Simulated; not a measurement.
# SrMoO3 (Pm-3m): a soft mode frozen in

Which phase does SrMoO3 (Pm-3m) fall into along its unstable mode, and how much energy does it gain?

Calculated with an electronic-structure code; DFT PBEsol, scalar-relativistic, plane waves, PAW; PAW set soft_1.

## Step 1: Set-up

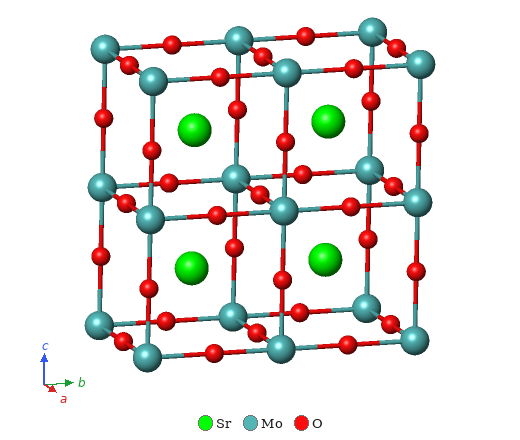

The cell as given, slightly off an axis (strontium green, molybdenum teal, oxygen red). 1×2×2 cells are drawn. Some periodic images of atoms are drawn too.

## Step 2: Phonons on a q mesh

The cell comes from relaxations at this level that are not shown. Stability and thermal properties need the whole zone. Linear response on a 4×4×4 q mesh gives force constants as far as a supercell of that size would.

File input.yaml:

```yaml
crystal:
  lattice:
    - [3.9505404181, 0.0, 0.0]
    - [0.0, 3.9505404181, 0.0]
    - [0.0, 0.0, 3.9505404181]
  atoms:
    - { symbol: Sr, position: [0.5, 0.5, 0.5] }
    - { symbol: Mo, position: [0.0, 0.0, 0.0] }
    - { symbol: O, position: [0.5, 0.0, 0.0] }
    - { symbol: O, position: [0.0, 0.5, 0.0] }
    - { symbol: O, position: [0.0, 0.0, 0.5] }
kpoints:
  mp_grid: { grid: [12, 12, 12] }
hamiltonian:
  xc: pbesol
  pseudopotentials: { kind: paw, paw: { folder: soft_1 }, xc_functional: pbe }
scf:
  occupations: { method: methfessel_paxton, width: 0.2 }
output:
  eigenvalues: true
phonons:
  method: dfpt
  qmesh: [4, 4, 4]
  temperatures: { t_max: 1000, t_step: 50 }
  qpath:
    path:
      - [[0.0, 0.0, 0.0], [0.0, 0.5, 0.0], [0.5, 0.5, 0.0], [0.0, 0.0, 0.0], [0.5, 0.5, 0.5], [0.0, 0.5, 0.0]]
      - [[0.5, 0.5, 0.5], [0.5, 0.5, 0.0]]
    npoints: 10
```

Command:

```bash
$ dft run input.yaml --threads 4 --pin off --max-ram 10240MiB --backend cpu --events-out ev --progress --plain --runs-dir out
```

Numbers of over 12 decimals in the logs are rounded to 6 here.

The program printed:

```text
Engine: dft, aarch64-unknown-linux-gnu
Pseudopotentials: kind: paw
Pseudopotential: Sr, paw, valence charge 10, recommended cutoff 420 eV (normal), soft_1/Sr.paw
Pseudopotential: Mo, paw, valence charge 14, recommended cutoff 420 eV (normal), soft_1/Mo.paw
Pseudopotential: O, paw, valence charge 6, recommended cutoff 420 eV (normal), soft_1/O.paw
Functional definition: PBEsol
  exchange = pbesol_x
  correlation = pbesol_c
Crystal: 5 atoms, lattice volume = 61.655 Å³
Basis set: ecut = 420 eV, 1213 PW (Γ), exchange–correlation on 54×54×54 points (8 copies of the dense FFT grid, shifted against one another)
Bands: 26, of which v1, the nominal top of the filled ones, is band 21 counted from 1 (20 counted from 0)
Symmetry: 48 space group operations
k-points: 84 of 1728
Non-local potential: Sr, projectors of the file, l = 0: 3, l = 1: 2, l = 2: 2
Non-local potential: Mo, projectors of the file, l = 0: 3, l = 1: 2, l = 2: 2, l = 3: 1
Non-local potential: O, projectors of the file, l = 0: 2, l = 1: 2, l = 2: 1
PAW form: soft (Blöchl's): semilocal exchange-correlation on the pseudo side does not see the compensation charge
PAW frozen core: Sr, regenerated for the run's functional, and the local potential with it (the file was generated under x = pbe(κ = 0.804, μ = 0.219515), c = pbe(β = 0.066725))
PAW frozen core: Mo, regenerated for the run's functional, and the local potential with it (the file was generated under x = pbe(κ = 0.804, μ = 0.219515), c = pbe(β = 0.066725))
PAW frozen core: O, regenerated for the run's functional, and the local potential with it (the file was generated under x = pbe(κ = 0.804, μ = 0.219515), c = pbe(β = 0.066725))
PAW one-centre angular grid: Sr, 110 points (default); XC on 64 Gauss nodes
PAW one-centre angular grid: Mo, 590 points (default); XC on 64 Gauss nodes
PAW one-centre angular grid: O, 110 points (default); XC on 64 Gauss nodes
Initial density: superposition of atomic densities (chi_scale 0.1, normalization cell, long waves kept (reshape's long-wave potential 0.00 eV rms))
Initial wavefunctions: pseudopotential atomic-orbital guess
Functional: x = pbesol(κ = 0.804, μ = 0.123457), c = pbesol(β = 0.046)
SCF iter   1: F=—  HF=-10079.041790 eV  |F-HF|=—  |Δ(HF+E_count)|=         —  Δρ=8.39e-2  dr2=8.18e0  ethr=3.10e-3  ⟨swp⟩=7.2  Hψ=25777  notcnv=0
automatic band count: the SCF goes on with 31 bands, as 26 were too few: the levels above may hold too much charge
preconditioner: auto → Kerker (q_TF=auto, 2.559 Å⁻¹)  [metal: Δε(μ)=0.018 eV  Ē_g=14.827 eV  σ=0.200 eV  W_gap=0.07  n_scr=18 (ndim 8)  ℏωp=26.8 eV  f_vac=0.000  D(μ)=1.97/eV (n_scr^D=18)]
SCF iter   2: F=—  HF=-10077.519985 eV  |F-HF|=—  |Δ(HF+E_count)|=    1.52e0  S|Δr|=    0.00e0  Δρ=3.94e-2  dr2=1.40e0  ethr=3.10e-3  ⟨swp⟩=2.3  Hψ=5570  notcnv=0  defer=177
SCF iter   3: F=—  HF=-10077.162656 eV  |F-HF|=—  |Δ(HF+E_count)|=   3.57e-1  S|Δr|=    0.00e0  Δρ=1.40e-2  dr2=2.06e-1  ethr=3.10e-3  ⟨swp⟩=2.2  Hψ=3988  notcnv=0  defer=212
SCF iter   4: F=—  HF=-10077.096922 eV  |F-HF|=—  |Δ(HF+E_count)|=   6.57e-2  S|Δr|=    0.00e0  Δρ=4.49e-3  dr2=1.47e-2  ethr=4.91e-4  ⟨swp⟩=2.2  Hψ=4492  notcnv=0  defer=230
SCF iter   5: F=—  HF=-10077.093778 eV  |F-HF|=—  |Δ(HF+E_count)|=   3.14e-3  S|Δr|=    0.00e0  Δρ=1.03e-3  dr2=6.75e-4  ethr=3.51e-5  ⟨swp⟩=2.2  Hψ=3714  notcnv=0  defer=230
SCF iter   6: F=—  HF=-10077.093786 eV  |F-HF|=—  |Δ(HF+E_count)|=   8.21e-6  S|Δr|=    0.00e0  Δρ=2.30e-4  dr2=4.66e-5  ethr=1.61e-6  ⟨swp⟩=2.3  Hψ=3508  notcnv=0  defer=230
SCF iter   7: F=—  HF=-10077.093791 eV  |F-HF|=—  |Δ(HF+E_count)|=   4.35e-6  S|Δr|=    0.00e0  Δρ=4.43e-5  dr2=9.55e-7  ethr=1.11e-7  ⟨swp⟩=2.0  Hψ=3722  notcnv=0  defer=229
SCF iter   8: F=—  HF=-10077.093791 eV  |F-HF|=—  |Δ(HF+E_count)|=   5.77e-7  S|Δr|=    0.00e0  Δρ=1.32e-5  dr2=1.86e-7  ethr=2.27e-9  ⟨swp⟩=2.4  Hψ=4027  notcnv=0  defer=229
SCF iter   9: F=—  HF=-10077.093791 eV  |F-HF|=—  |Δ(HF+E_count)|=   1.01e-7  S|Δr|=    0.00e0  Δρ=3.59e-6  dr2=1.60e-8  ethr=4.42e-10  ⟨swp⟩=2.1  Hψ=3375  notcnv=0  defer=229
SCF iter  10: F=—  HF=-10077.093791 eV  |F-HF|=—  |Δ(HF+E_count)|=  7.79e-10  S|Δr|=    0.00e0  Δρ=7.00e-7  dr2=2.07e-10  ethr=3.81e-11  ⟨swp⟩=2.2  Hψ=3430  notcnv=0  defer=229
[...]
SCF 1 converged in 11 iterations: F = -10077.093791 eV  dr2 = 7.22e-12
  greatest PAW one-centre occupation: 0.999 electrons in one spin orbital (limit 2), on the Mo atom at site 1 (counted from 0), in its partial waves of l = 0
Initial density: read from a saved state, or passed on in memory by an earlier SCF of this step, an earlier step, the calling program or the single point that the run made first
iter 1 solved again at ethr=2.38e-6 eV; its pass at ethr=3.10e-3 eV (dr2=9.99e-4 eV) is discarded
SCF iter   1: F=—  HF=-10077.093792 eV  |F-HF|=—  |Δ(HF+E_count)|=         —  Δρ=3.07e-6  dr2=7.20e-9  ethr=2.38e-6  ⟨swp⟩=3.4  Hψ=16791  notcnv=0
eigensolver tolerance schedule: the retry pair's looser diagonalisation over-reported the residual by 138867.73 of it (diagonalisation noise at an unbounded share of the residual, at the tolerance the schedule requests for it); recorded, not acted on — ethr = c·dr2/N_el stays at c = 1.0e-1
preconditioner: auto → Kerker (q_TF=auto, 2.559 Å⁻¹)  [metal: Δε(μ)=0.040 eV  Ē_g=13.119 eV  σ=0.200 eV  W_gap=0.17  n_scr=18 (ndim 8)  ℏωp=26.8 eV  f_vac=0.001  D(μ)=1.93/eV (n_scr^D=18)]
SCF iter   2: F=—  HF=-10077.093791 eV  |F-HF|=—  |Δ(HF+E_count)|=   5.66e-7  S|Δr|=    0.00e0  Δρ=2.44e-6  dr2=3.20e-9  ethr=1.71e-11  ⟨swp⟩=4.9  Hψ=7406  notcnv=0
SCF iter   3: F=—  HF=-10077.093791 eV  |F-HF|=—  |Δ(HF+E_count)|=  6.02e-10  S|Δr|=    0.00e0  Δρ=1.06e-6  dr2=6.43e-10  ethr=7.61e-12  ⟨swp⟩=2.6  Hψ=3186  notcnv=0
SCF iter   4: F=—  HF=-10077.093791 eV  |F-HF|=—  |Δ(HF+E_count)|=  1.35e-10  S|Δr|=    0.00e0  Δρ=5.46e-7  dr2=1.89e-10  ethr=1.53e-12  ⟨swp⟩=1.7  Hψ=2298  notcnv=0
SCF iter   5: F=—  HF=-10077.093791 eV  |F-HF|=—  |Δ(HF+E_count)|=  3.09e-11  S|Δr|=    0.00e0  Δρ=3.20e-7  dr2=7.72e-11  ethr=1.00e-12  ⟨swp⟩=1.0  Hψ=2184  notcnv=0
SCF iter   6: F=—  HF=-10077.093791 eV  |F-HF|=—  |Δ(HF+E_count)|=  7.28e-12  S|Δr|=    0.00e0  Δρ=2.47e-7  dr2=4.61e-11  ethr=1.00e-12  ⟨swp⟩=1.0  Hψ=2184  notcnv=0
SCF iter   7: F=—  HF=-10077.093791 eV  |F-HF|=—  |Δ(HF+E_count)|=  7.28e-12  S|Δr|=    0.00e0  Δρ=1.62e-7  dr2=1.92e-11  ethr=1.00e-12  ⟨swp⟩=1.0  Hψ=2184  notcnv=0
SCF iter   8: F=—  HF=-10077.093791 eV  |F-HF|=—  |Δ(HF+E_count)|=    0.00e0  S|Δr|=    0.00e0  Δρ=1.19e-7  dr2=1.07e-11  ethr=1.00e-12  ⟨swp⟩=2.1  Hψ=3484  notcnv=0
[...]
NSCF: frozen V_eff on 343 k-points
DFPT response loops at q = (0, 0, 0) (fractional): preconditioner auto → Kerker (q_TF=auto, 2.559 Å⁻¹) (partly filled bands, converged f_vac=0.001); β = 1.00, the filter's whole step (`scf.mixing.beta` (0.50) is not read by the response loops under this deck's `scf.mixing.preconditioner`; to damp them name `kerker` or `kerker_dos`, under which they read `scf.mixing.beta`, and type it under 1.00, their step now; both keys bind the ground state too); Broyden in place of MSR1
NSCF: frozen V_eff on 1176 k-points
DFPT response loops at q = (0, 0, 0.25) (fractional): mixed as the last ones told, above
NSCF: frozen V_eff on 686 k-points
DFPT response loops at q = (0, 0, -0.5) (fractional): mixed as the last ones told, above
NSCF: frozen V_eff on 2016 k-points
DFPT response loops at q = (0, 0.25, 0.25) (fractional): mixed as the last ones told, above
NSCF: frozen V_eff on 1176 k-points
DFPT response loops at q = (0, 0.25, -0.5) (fractional): mixed as the last ones told, above
NSCF: frozen V_eff on 686 k-points
DFPT response loops at q = (0, -0.5, -0.5) (fractional): mixed as the last ones told, above
NSCF: frozen V_eff on 3456 k-points
DFPT response loops at q = (0.25, 0.25, 0.25) (fractional): mixed as the last ones told, above
NSCF: frozen V_eff on 2016 k-points
DFPT response loops at q = (0.25, 0.25, -0.5) (fractional): mixed as the last ones told, above
NSCF: frozen V_eff on 1176 k-points
DFPT response loops at q = (0.25, -0.5, -0.5) (fractional): mixed as the last ones told, above
NSCF: frozen V_eff on 686 k-points
DFPT response loops at q = (-0.5, -0.5, -0.5) (fractional): mixed as the last ones told, above
SCF converged after 11 iterations
Stability not checked: this state was not tested for a lower state beside it, because cold or Methfessel-Paxton smearing, or corrected tetrahedra, fill the levels in a way that the test cannot read (fill_not_monotonic; see scf.lower_state_search)
Free energy (F): -10077.093791 eV
Harris-Foulkes:  -10077.093791 eV  (|F-HF|=3.64e-12)
Internal energy: -10077.092911 eV  (E = F + TS)
E sigma→0 (E₀):  -10077.093571 eV
Entropy (-TS):   -0.000881 eV (-0.176 meV/atom)
Fermi energy:    14.114822 eV
Step filling:    the computed levels leave a gap of 0.0015 eV = 0.0 smearing widths at the electron count; against every level under it full and every level over it empty, smearing changes F+E_penalty+E_count by -1.363 meV and its σ→0 estimate by -1.142 meV
--- Per-component energies (eV) ---
  E_band       = -164.553550
  E_kinetic    = 1162.323110
  E_local      = -2625.707563  (includes V_loc(G=0)·N_el)
  E_nonlocal   = 540.979456
  E_hartree    = 869.386818
  E_xc         = -562.481598
  E_vxc        = -648.753066  (∫ρ·V_xc dr)
  E_paw        = -6264.134291  (= ΣΔE_a)
  E_vpaw       = -332.171374  (= ΣTr[D̂ρ^β])
  E_aug_tail   = 0.002284  (compensation charges beyond the density's cutoff)
  E_ewald      = -3197.910638
  E_core_change = 0.449512  (= ΣΔE_core)
  E_smearing   = -0.000881  (= −TS)
  E_closure    = 0.000000  (closes the sum)
  Σ components = -10077.093791   (vs F -10077.093791, Δ=0.00e0)
--- Band table (eV; the first three rows and the last of 84) ---
  k-point 0: bands = [... 17 lower, 10.0971, 10.0971, 10.0971, 12.0138, 12.0138, 12.0138, 15.9209, 15.9209, ... 6 higher]
  k-point 1: bands = [... 17 lower, 9.8303, 10.0428, 10.0428, 12.0270, 12.2597, 12.2597, 15.9241, 16.1590, ... 6 higher]
  k-point 2: bands = [... 17 lower, 9.2739, 9.9603, 9.9603, 12.0635, 12.8329, 12.8329, 15.9279, 16.4692, ... 6 higher]
  k-point 83: bands = [... 17 lower, 10.5920, 10.5920, 10.5920, 15.8986, 15.8986, 15.8986, 17.4618, 17.4618, ... 6 higher]
--- Phonons (Γ-DFPT): 4 representative perturbations + reference (Σ response iterations 12) ---
  ASR residual: 2.817e-4 → 0.000e0 eV/Å²; symmetrization residual: 5.346e-6 eV/Å²
  ASR residual per site (eV/Å²): 2.15e-4 2.78e-4 2.82e-4 2.82e-4 2.82e-4
  Γ frequencies (cm⁻¹): 0.00 0.00 0.00 104.79 104.79 104.79 315.62 315.62 315.62 383.92 383.92 383.92 643.91 643.91 643.91
--- Phonons (arbitrary-q DFPT): 10 irreducible q on the 4×4×4 mesh ---
  q = [0.0000, 0.0000, 0.0000] (star 1, of the zone-centre solve; hermiticity 3.87e-7, symmetrization 1.89e-13): -0.00 -0.00 -0.00 104.79 104.79 104.79 315.62 315.62 315.62 383.92 383.92 383.92 643.91 643.91 643.91
  q = [0.0000, 0.0000, 0.2500] (star 6, 9 solved perturbations in 4536 linear systems a pass and spin channel, the states on 588 of 1728 k-point pairs; hermiticity 3.73e-7, symmetrization 5.43e-14): 62.47 62.47 108.15 108.15 109.19 176.32 308.94 308.94 328.40 371.83 371.83 430.00 638.23 638.23 687.04
  q = [0.0000, 0.0000, -0.5000] (star 3, 9 solved perturbations in 2646 linear systems a pass and spin channel, the states on 343 of 1728 k-point pairs; hermiticity 2.87e-7, symmetrization 7.20e-14): 81.69 81.69 120.83 120.83 134.17 228.49 286.95 286.95 338.26 359.48 359.48 455.99 630.23 630.23 678.45
  q = [0.0000, 0.2500, 0.2500] (star 12, 9 solved perturbations in 7686 linear systems a pass and spin channel, the states on 1008 of 1728 k-point pairs; hermiticity 2.86e-7, symmetrization 1.13e-14): 75.71 82.90 108.40 122.80 164.26 201.07 265.54 308.35 354.44 355.22 390.87 432.70 632.03 683.65 686.66
  q = [0.0000, 0.2500, -0.5000] (star 12, 15 solved perturbations on 588 of 1728 k-point pairs; hermiticity 3.32e-7, symmetrization 6.68e-15): 80.17 90.08 110.86 145.53 169.63 202.50 247.65 292.18 338.40 371.03 382.64 444.46 623.22 677.93 687.28
  q = [0.0000, -0.5000, -0.5000] (star 3, 9 solved perturbations in 2646 linear systems a pass and spin channel, the states on 343 of 1728 k-point pairs; hermiticity 4.54e-7, symmetrization 5.65e-14): 31.48 78.78 96.05 96.05 174.28 232.63 232.63 299.19 299.19 391.99 391.99 416.49 613.42 689.12 701.41
  q = [0.2500, 0.2500, 0.2500] (star 8, 4 solved perturbations in 4536 linear systems a pass and spin channel, the states on 1728 of 1728 k-point pairs; hermiticity 2.17e-7, symmetrization 1.21e-13): 91.49 91.49 99.97 164.34 164.34 231.51 232.45 311.43 311.43 388.58 388.58 431.10 681.38 683.61 683.61
  q = [0.2500, 0.2500, -0.5000] (star 12, 9 solved perturbations in 7686 linear systems a pass and spin channel, the states on 1008 of 1728 k-point pairs; hermiticity 2.29e-7, symmetrization 7.89e-14): 89.13 97.65 108.01 164.51 171.26 173.51 237.08 285.57 306.61 389.58 396.87 436.17 677.21 680.43 688.19
  q = [0.2500, -0.5000, -0.5000] (star 6, 9 solved perturbations in 4536 linear systems a pass and spin channel, the states on 588 of 1728 k-point pairs; hermiticity 4.30e-7, symmetrization 5.19e-14): -10.66 96.07 103.72 103.72 163.99 163.99 240.37 277.04 277.04 407.93 407.93 410.25 678.33 691.66 704.33
  q = [-0.5000, -0.5000, -0.5000] (star 1, 4 solved perturbations in 931 linear systems a pass and spin channel, the states on 343 of 1728 k-point pairs; hermiticity 5.97e-9, symmetrization 3.22e-13): -21.16 -21.16 -21.16 110.55 110.55 110.55 254.29 254.29 254.29 405.35 405.35 405.35 709.79 709.79 714.19
  sum rule: each row above includes the acoustic sum rule's correction from the zone centre's row sums; it moved no ω² by more than (2.19 cm⁻¹)²
  mesh force constants: q→R imaginary residual 9.23e-19; ASR residual 2.817e-4 → 0.000e0 eV/Å²; symmetrization residual 2.487e-14 eV/Å²
  interpolated dispersion: 62 rows × 15 modes
  density of states and harmonic sums: on the 16×16×16 q-mesh, interpolated from the force constants of a 4×4×4 supercell (no non-analytic term)
  largest difference from the sums on the solved wave vectors: F 3.72e-2 eV, S 5.28e-5 and C_V 1.55e-5 eV/K
  zero-point energy: 0.300138 eV/cell   skipped modes (ω ≤ 0): 10, of them read as no rigid motion or as one in doubt: 7 (6.592e-3 modes/cell left out, lowest -21.20 cm⁻¹)   left out of the sums: 4.88e-4 of the cell's modes: C_V's classical limit lies that fraction below 3 k_B per atom; for a crystal, a wire or a layer, F and S can be off by more, and a phonons.interpolated_qmesh denser along its periods is the remedy for the sampling
```

It took 30 min on 4 threads of Arm Neoverse V2, shared host; peak memory 5.9 GiB.

Numbers from this step:

```yaml
volume_per_atom: 12.33 Å³
gap_on_the_k_mesh: 0 eV
sum_rule_residual_before_enforcement: 2.82e-4 eV/Å²
lowest_frequency_on_the_path: -21.19 cm⁻¹
point_group: m-3m
highest_frequency_on_the_path_or_at_a_solved_wavevector: 714.2 cm⁻¹
highest_optical_mode_at_the_zone_centre_no_lo_to_term: 643.9 cm⁻¹
lowest_optical_zone_centre_mode: 104.8 cm⁻¹
lowest_mode_on_the_q_mesh_acoustic_modes_at_gamma_apart: -21.16 cm⁻¹
```

Frequencies (cm⁻¹) solved at each irreducible wavevector; negative means imaginary. Frequencies by wavevector, by row:

```
q in reciprocal lattice units  star  mode 1  mode 2  mode 3  mode 4  mode 13  mode 14  mode 15
                        0 0 0     1       0       0       0   104.8    643.9    643.9    643.9
                     0 0 0.25     6    62.5    62.5   108.2   108.2    638.2    638.2      687
                     0 0 -0.5     3    81.7    81.7   120.8   120.8    630.2    630.2    678.5
                  0 0.25 0.25    12    75.7    82.9   108.4   122.8      632    683.6    686.7
                  0 0.25 -0.5    12    80.2    90.1   110.9   145.5    623.2    677.9    687.3
                  0 -0.5 -0.5     3    31.5    78.8      96      96    613.4    689.1    701.4
               0.25 0.25 0.25     8    91.5    91.5     100   164.3    681.4    683.6    683.6
               0.25 0.25 -0.5    12    89.1    97.7     108   164.5    677.2    680.4    688.2
               0.25 -0.5 -0.5     6   -10.7    96.1   103.7   103.7    678.3    691.7    704.3
               -0.5 -0.5 -0.5     1   -21.2   -21.2   -21.2   110.5    709.8    709.8    714.2
```

Interpolated from a 4×4×4 q mesh. Phonon branches along the path, in cm⁻¹:

```
    point  branch 1  branch 2  branch 3  branch 4  branch 12  branch 13  branch 14  branch 15
        Γ         0         0         0       105        384        644        644        644
        X        82        82       121       121        456        630        630        678
        M        32        79        96        96        416        613        689        701
        Γ         0         0         0       105        384        644        644        644
        R       -21       -21       -21       110        405        710        710        714
        X        82        82       121       121        456        630        630        678
jump to R       -21       -21       -21       110        405        710        710        714
        M        32        79        96        96        416        613        689        701
```

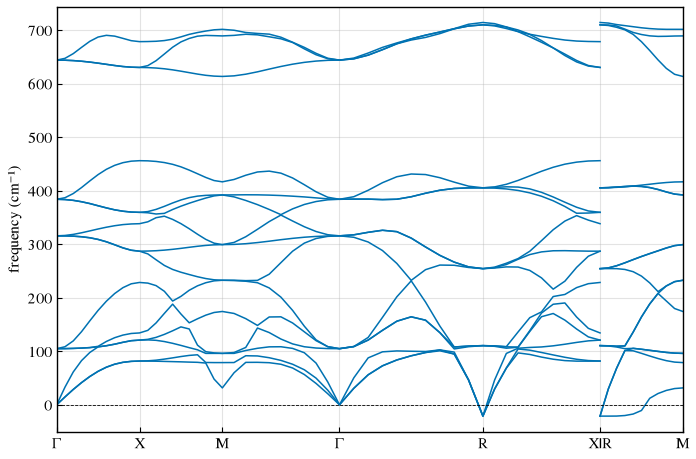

Phonon branches along the path.

Symmetry leaves 10 wavevectors to solve. The lowest mode among them, the acoustic zeros apart, lies at q = (-0.5, -0.5, -0.5) and is imaginary, 21.2i cm⁻¹, so the energy falls along it.

[end of part 1 of 2]

[Logs are printed without paths, hosts, clocks, repeated set-up lines and the standing remarks that a program may print on its own settings, such as how far it seeks lower states.]

[Hosts, paths, dates, database ids (printed as entryN), source tags and the programs' standing remarks are cut or masked in the printed files.]
